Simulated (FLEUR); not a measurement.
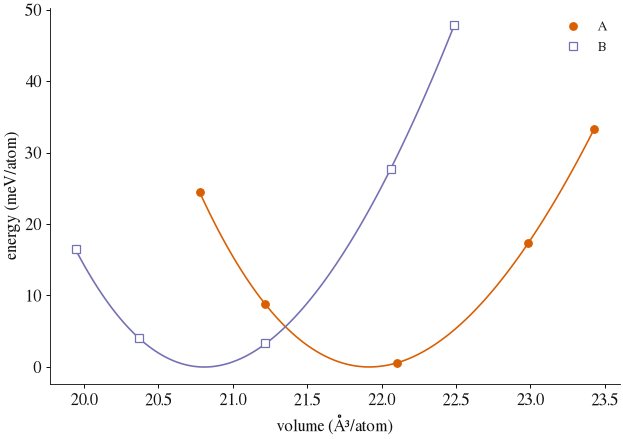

The figure compares two calculations of the energy against volume, each curve from its own zero. The first is for Sn₂Ir, space group Fm-3m (No. 225).

The cell holds 3 atoms.

Calculation (FLEUR MaX-R8.1 (later development tree)): all-electron LAPW DFT, no spin polarisation; energies at scaled volumes of the given cell, shape and fractions fixed, counted from the fit's minimum, third-order Birch-Murnaghan fit. Level: LDA.

| setting | value |
| --- | --- |
| k mesh | 7×7×7 |
| occupations | Fermi–Dirac |
| smearing width | 0.05 eV |
| potentials | all electron |
| program settings | basis FLAPW, kmax 4.56 1/bohr |

In the second, Ir is replaced by Pt on all its sites, which gives Sn₂Pt in the same structure.

Which of A and B is the second calculation, and what did the change do?

Answer. A. The equilibrium volume rises from 20.81 to 21.92 Å³/atom (+5.3 %) and the bulk modulus falls from 134 to 118 GPa (−12 %).

For Sn₂Pt, limits of the calculation: spin-orbit coupling left out, heavy elements.

V0 and the bulk modulus come from third-order Birch–Murnaghan fits.
